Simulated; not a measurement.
# CH2 (triplet): correlated methods under varied settings at angle H2–C1–H3 = 155.7°

Aim: run CH2 (triplet) at one geometry under a spread of methods, basis sets, frozen cores, active spaces and options, and see what each costs and gives.

The runs use an electronic-structure code, Gaussian basis; the settings change from run to run.

## (1) What is computed

The geometry derives from a PBE0/def2-TZVP stationary point (not a proven minimum). One angle is set to the value named; bond lengths are kept.

3 atoms, charge 0, spin multiplicity 3.

Atoms are counted from 1 here; the program's logs count them from 0.

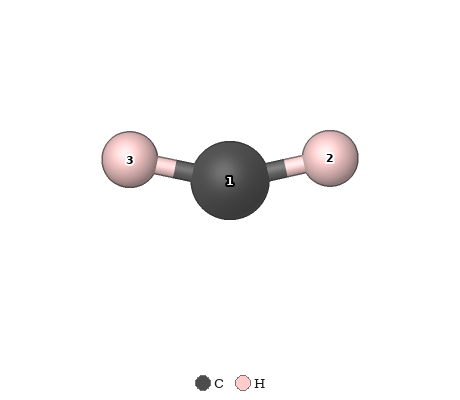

The structure; carbon dark grey, hydrogen pink; atoms are numbered from 1 in the order of the file.

## (2) NEVPT4(SD)(4,3)/cc-pVDZ

Contents of in.yaml:

```yaml
crystal:
  periodic: [false, false, false]
  atoms:
    - {symbol: C, position_ang: [0.000000, -0.032637, 0.000000]}
    - {symbol: H, position_ang: [0.000000, 0.194451, -1.054776]}
    - {symbol: H, position_ang: [0.000000, 0.194451, 1.054776]}
basis:
  gaussian: {orbitals: cc-pVDZ}
magnetization: {spin_polarized: false, initial_magnetization: 2}
correlation: {method: fic_nevpt4_sd, electrons: outside_noble_gas, active_space: {window: {electrons: 4, orbitals: 3}}}
```

Run with:

```bash
dft run in.yaml --threads 1 --pin off --events-out ev --progress --plain --max-ram 2393MiB
```

Output:

```text
Functional definition: HF
  name "HF"
  cite "Fock, Z. Phys. 61, 126 (1930) doi:10.1007/BF01340294"
  parent pbe
  exchange = exact_x
  correlation = 0
221 factors; integrals over basis functions are off by at most 5.0e-4 eV
mean field evaluation 1: about -1058.3799 eV, gradient 9.6e0 eV
mean field evaluation 2: about -1058.3796 eV, gradient 9.6e0 eV
mean field evaluation 4: about -1058.8507 eV, gradient 5.4e-1 eV
mean field evaluation 8: about -1058.8559 eV, gradient 1.2e-3 eV
mean field -1058.85585147 eV, -38.9122348231 hartree, gradient 2.7e-6 eV, S^2 2.000000; 0 other end points of the search recorded, 0 dependent functions left out
reference -1058.85585147 eV, -38.9122348231 hartree; 5, 3 occupied and 19, 21 virtual orbitals, 221 factors
state -1058.85585147 eV, -38.9122348231 hartree
state -1058.85585147 eV, -38.9122348231 hartree; corrected -1062.18329317 eV, -39.0345160503 hartree
WARN: 1 active orbitals are nearly empty or full. The corrections depend on them more than the energy does, and are more stable in an active space without them
Total energy: -1062.18329317 eV, -39.0345160503 hartree
```

Wall time 0.21 s (1 thread of AMD EPYC 9R45, shared host).

From the report: 2 determinants; active occupations 2.00, 1.00, 1.00. The report marks this result as in doubt.

## (3) MRCISD+Q(relaxed)(4,3)/STO-3G

Contents of in.yaml:

```yaml
crystal:
  periodic: [false, false, false]
  atoms:
    - {symbol: C, position_ang: [0.000000, -0.032637, 0.000000]}
    - {symbol: H, position_ang: [0.000000, 0.194451, -1.054776]}
    - {symbol: H, position_ang: [0.000000, 0.194451, 1.054776]}
basis:
  gaussian: {orbitals: STO-3G}
magnetization: {spin_polarized: false, initial_magnetization: 2}
correlation: {method: fic_mrcisd_q_relaxed, electrons: all, active_space: {window: {electrons: 4, orbitals: 3}}}
```

Same command.

Output, shortened:

```text
Functional definition: HF
  name "HF"
  cite "Fock, Z. Phys. 61, 126 (1930) doi:10.1007/BF01340294"
  parent pbe
[...]
84 factors; integrals over basis functions are off by at most 1.5e-5 eV
[...]
mean field -1045.24435190 eV, -38.4120214404 hartree, gradient 8.0e-6 eV, S^2 2.000000; 0 other end points of the search recorded, 0 dependent functions left out
reference -1045.24435190 eV, -38.4120214404 hartree; 5, 3 occupied and 2, 4 virtual orbitals, 84 factors
state -1045.24435190 eV, -38.4120214404 hartree
contracted CI cycle   1: correlation 0.00000000 eV, 0.0000000000 hartree, residual 7.45e0 eV
contracted CI cycle   2: correlation -1.27094534 eV, -0.0467063798 hartree, residual 1.63e0 eV
contracted CI cycle   3: correlation -1.31396751 eV, -0.0482874153 hartree, residual 4.75e-1 eV
contracted CI cycle   4: correlation -1.31578266 eV, -0.0483541207 hartree, residual 1.66e-1 eV
contracted CI cycle   5: correlation -1.31600236 eV, -0.0483621945 hartree, residual 5.42e-2 eV
contracted CI cycle   6: correlation -1.31601936 eV, -0.0483628195 hartree, residual 1.16e-2 eV
contracted CI cycle   7: correlation -1.31602044 eV, -0.0483628591 hartree, residual 2.08e-3 eV
contracted CI cycle   8: correlation -1.31602049 eV, -0.0483628609 hartree, residual 3.31e-4 eV
state -1045.24435190 eV, -38.4120214404 hartree; corrected -1046.61177024 eV, -38.4622731374 hartree
WARN: 1 active orbitals are nearly empty or full. The corrections depend on them more than the energy does, and are more stable in an active space without them
Total energy: -1046.61177024 eV, -38.4622731374 hartree
```

Run time: 0.21 s. Hardware: 1 thread of AMD EPYC 9R45, shared host.

From the report: 2 determinants; active occupations 2.00, 1.00, 1.00. The report marks this result as in doubt.

## (4) CCSD on UHF/STO-3G

Contents of in.yaml:

```yaml
crystal:
  periodic: [false, false, false]
  atoms:
    - {symbol: C, position_ang: [0.000000, -0.032637, 0.000000]}
    - {symbol: H, position_ang: [0.000000, 0.194451, -1.054776]}
    - {symbol: H, position_ang: [0.000000, 0.194451, 1.054776]}
basis:
  gaussian: {orbitals: STO-3G}
magnetization: {spin_polarized: true, initial_magnetization: 2}
correlation: {method: ccsd, electrons: outside_noble_gas}
accuracy: high
scf: {lower_state_search: light}
output: {forces: true}
```

Launched as before.

Output, shortened:

```text
Functional definition: HF
  name "HF"
  cite "Fock, Z. Phys. 61, 126 (1930) doi:10.1007/BF01340294"
  parent pbe
[...]
92 factors; integrals over basis functions are off by at most 4.2e-9 eV
[...]
mean field -1045.52817541 eV, -38.4224517617 hartree, gradient 7.5e-8 eV, S^2 2.035705; 1 other end points of the search recorded, 0 dependent functions left out
1 core orbitals not correlated: weight in the atoms' cores, before any rotation towards them, 1.000 or more for the frozen orbitals, at most 0.000 for the correlated occupied ones
reference -1045.52817541 eV, -38.4224517617 hartree; 4, 2 occupied and 2, 4 virtual orbitals, 92 factors
second order -0.63175733 eV of doubles, -0.00000000 eV of singles
cycle   1  -0.85977287 eV  change   -2.3e-1 eV  update   3.8e-2
[...]
cycle  16  -1.04661035 eV  change   6.1e-11 eV  update  3.6e-10
[...]
Total energy: -1046.57478575 eV, -38.4609139825 hartree
Atom 0 at     0.000000    -0.032637     0.000000 Å, force    -0.000000    -2.004066     0.000000 eV/Å
Atom 1 at     0.000000     0.194451    -1.054776 Å, force     0.000000     1.002033    -0.473314 eV/Å
Atom 2 at     0.000000     0.194451     1.054776 Å, force     0.000000     1.002033     0.473314 eV/Å
Dipole moment:     0.000000     0.043890    -0.000000 e Å
```

It took 0.12 s on 1 thread of AMD EPYC 9R45, shared host.

From the report: ⟨S²⟩ of the determinant 2.036 (pure triplet: 2.00); correlation -1.0466 eV; T1 0.007; largest double amplitude 0.07.

## (5) NEVPT2(2,4)/def2-SVPD

Contents of in.yaml:

```yaml
crystal:
  periodic: [false, false, false]
  atoms:
    - {symbol: C, position_ang: [0.000000, -0.032637, 0.000000]}
    - {symbol: H, position_ang: [0.000000, 0.194451, -1.054776]}
    - {symbol: H, position_ang: [0.000000, 0.194451, 1.054776]}
basis:
  gaussian: {orbitals: def2-SVPD, point_charges: [{charge: -1.00, position_ang: [4.403, -0.253, 0.123]}]}
magnetization: {spin_polarized: false, initial_magnetization: 2}
correlation: {method: sc_nevpt2, electrons: outside_noble_gas, active_space: {window: {electrons: 2, orbitals: 4}, states: [{multiplicity: 3, weights: [1, 0.5, 0.5]}]}}
```

Launched as before.

Output, shortened:

```text
Functional definition: HF
  name "HF"
  cite "Fock, Z. Phys. 61, 126 (1930) doi:10.1007/BF01340294"
  parent pbe
[...]
578 factors; integrals over basis functions are off by at most 9.2e-8 eV
[...]
mean field -1057.98444131 eV, -38.8802110907 hartree, gradient 8.5e-7 eV, S^2 2.000000; 0 other end points of the search recorded, 0 dependent functions left out
reference -1057.98444131 eV, -38.8802110907 hartree; 5, 3 occupied and 31, 33 virtual orbitals, 578 factors
state -1057.81609942 eV, -38.8740246401 hartree
state -1051.69131772 eV, -38.6489430643 hartree
state -1051.11714818 eV, -38.6278427230 hartree
state -1057.81609942 eV, -38.8740246401 hartree; corrected -1061.01920391 eV, -38.9917365591 hartree
state -1051.69131772 eV, -38.6489430643 hartree; corrected -1054.52318652 eV, -38.7530123230 hartree
state -1051.11714818 eV, -38.6278427230 hartree; corrected -1054.06435066 eV, -38.7361504163 hartree
Total energy: -1057.65648625 eV, -38.8681589644 hartree
```

It took 0.33 s on 1 thread of AMD EPYC 9R45, shared host.

From the report: 16 determinants; active occupations 0.75, 0.75, 0.50, 0.00.

## (6) CCSDT/def2-SVP

Contents of in.yaml:

```yaml
crystal:
  periodic: [false, false, false]
  atoms:
    - {symbol: C, position_ang: [0.000000, -0.032637, 0.000000]}
    - {symbol: H, position_ang: [0.000000, 0.194451, -1.054776]}
    - {symbol: H, position_ang: [0.000000, 0.194451, 1.054776]}
basis:
  gaussian: {orbitals: def2-SVP}
magnetization: {spin_polarized: false, initial_magnetization: 2}
hamiltonian: {xc: {name: B3LYP}}
correlation: {method: ccsdt, electrons: all}
```

Same command.

Output, shortened:

```text
Functional definition: B3LYP
  name "B3LYP"
  cite "Stephens, Devlin, Chabalowski & Frisch, J. Phys. Chem. 98, 11623 (1994) doi:10.1021/j100096a001"
  cite "Becke, Phys. Rev. A 38, 3098 (1988) doi:10.1103/PhysRevA.38.3098"
  cite "Lee, Yang & Parr, Phys. Rev. B 37, 785 (1988) doi:10.1103/PhysRevB.37.785"
  cite "Vosko, Wilk & Nusair, Can. J. Phys. 58, 1200 (1980) doi:10.1139/p80-159"
[...]
402 factors; integrals over basis functions are off by at most 2.1e-7 eV
[...]
mean field -1064.39834953 eV, -39.1159178700 hartree, gradient 1.1e-6 eV, S^2 2.000000; 0 other end points of the search recorded, 0 dependent functions left out
[...]
reference -1057.90312075 eV, -38.8772226151 hartree; 5, 3 occupied and 19, 21 virtual orbitals, 402 factors
second order -2.72429633 eV of doubles, -0.17793730 eV of singles
cycle   1  -3.29122396 eV  change   -3.9e-1 eV  update   4.0e-2
[...]
cycle  12  -3.47649207 eV  change    4.9e-7 eV  update   2.9e-7
Total energy: -1061.37961282 eV, -39.0049813421 hartree
```

Wall time 0.93 s (1 thread of AMD EPYC 9R45, shared host).

From the report: correlation -3.4765 eV; T1 0.021; largest double amplitude 0.04. The orbitals are Kohn-Sham ones, so correlation energy and T1 don't compare with those on Hartree-Fock orbitals.

## (7) CCSD(T)/cc-pVTZ-DK

Contents of in.yaml:

```yaml
crystal:
  periodic: [false, false, false]
  atoms:
    - {symbol: C, position_ang: [0.000000, -0.032637, 0.000000]}
    - {symbol: H, position_ang: [0.000000, 0.194451, -1.054776]}
    - {symbol: H, position_ang: [0.000000, 0.194451, 1.054776]}
basis:
  gaussian: {orbitals: cc-pVTZ-DK, point_charges: [{charge: -1.00, position_ang: [4.232, 0.199, -0.908]}]}
magnetization: {spin_polarized: true, initial_magnetization: 2}
hamiltonian: {xc: {name: r2SCAN}}
correlation: {method: ccsd_t, electrons: outside_noble_gas}
accuracy: high
```

The command is unchanged.

Output, shortened:

```text
Functional definition: r2SCAN
  name "r2SCAN"
  cite "Furness, Kaplan, Ning, Perdew & Sun, J. Phys. Chem. Lett. 11, 8208 (2020) doi:10.1021/acs.jpclett.0c02405"
  cite "Furness, Kaplan, Ning, Perdew & Sun, J. Phys. Chem. Lett. 11, 9248 (2020) doi:10.1021/acs.jpclett.0c03077"
  parent r2scan
[...]
848 factors; integrals over basis functions are off by at most 3.2e-9 eV
[...]
mean field -1065.48737826 eV, -39.1559389377 hartree, gradient 8.9e-8 eV, S^2 2.015487; 0 other end points of the search recorded, 0 dependent functions left out
1 core orbitals not correlated: weight in the atoms' cores, before any rotation towards them, 1.000 or more for the frozen orbitals, at most 0.000 for the correlated occupied ones
reference -1059.68206642 eV, -38.9425976626 hartree; 4, 2 occupied and 53, 55 virtual orbitals, 848 factors
second order -3.30395559 eV of doubles, -0.05096755 eV of singles
cycle   1  -3.70067088 eV  change   -3.5e-1 eV  update   3.6e-2
[...]
cycle  20  -3.82854776 eV  change  -3.6e-10 eV  update  4.7e-10
perturbative correction -0.09877172 eV, -0.0036297938 hartree
Total energy: -1063.60938590 eV, -39.0869239914 hartree
Relativity: scalar
```

Run time: 2.6 s. Hardware: 1 thread of AMD EPYC 9R45, shared host; peak memory 0.33 GiB.

From the report: ⟨S²⟩ of the determinant 2.015 (pure triplet: 2.00); correlation -3.9273 eV; T1 0.007; largest double amplitude 0.03. The orbitals are Kohn-Sham ones, so correlation energy and T1 don't compare with those on Hartree-Fock orbitals.

## (8) All runs side by side

Where basis and cores are those of an earlier FCI/cc-pVDZ run (-1062.2431 eV), and the state is the same kind, the miss against it is given. † marks a result that the program doubts.

| level | correlated | functions | energy (eV) | from FCI (meV) | time |
| --- | --- | --- | --- | --- | --- |
| NEVPT4(SD)(4,3)/cc-pVDZ † | outside noble gas | 24 | -1062.1833 | 59.8 | 0.21 s |
| MRCISD+Q(relaxed)(4,3)/STO-3G † | all | 7 | -1046.6118 |  | 0.21 s |
| CCSD on UHF/STO-3G | outside noble gas | 7 | -1046.5748 |  | 0.12 s |
| NEVPT2(2,4)/def2-SVPD (mean of several states, beside a point charge) | outside noble gas | 36 | -1057.6565 |  | 0.33 s |
| CCSDT/def2-SVP (on B3LYP orbitals) | all | 24 | -1061.3796 |  | 0.93 s |
| CCSD(T)/cc-pVTZ-DK (beside a point charge, on r2SCAN orbitals) | outside noble gas | 58 | -1063.6094 |  | 2.6 s |

## (9) Summary of results

| quantity | value |
| --- | --- |
| runs | 6 |
| quickest | CCSD on UHF/STO-3G, 0.12 s |
| slowest | CCSD(T)/cc-pVTZ-DK (beside a point charge, on r2SCAN orbitals), 2.6 s |
| nearest to FCI | NEVPT4(SD)(4,3)/cc-pVDZ † (+59.8 meV) |

In words: Total energies in different bases or with other cores can't be set against each other. CCSD(T)/cc-pVTZ-DK (beside a point charge, on r2SCAN orbitals) took 21 times as long as CCSD on UHF/STO-3G.
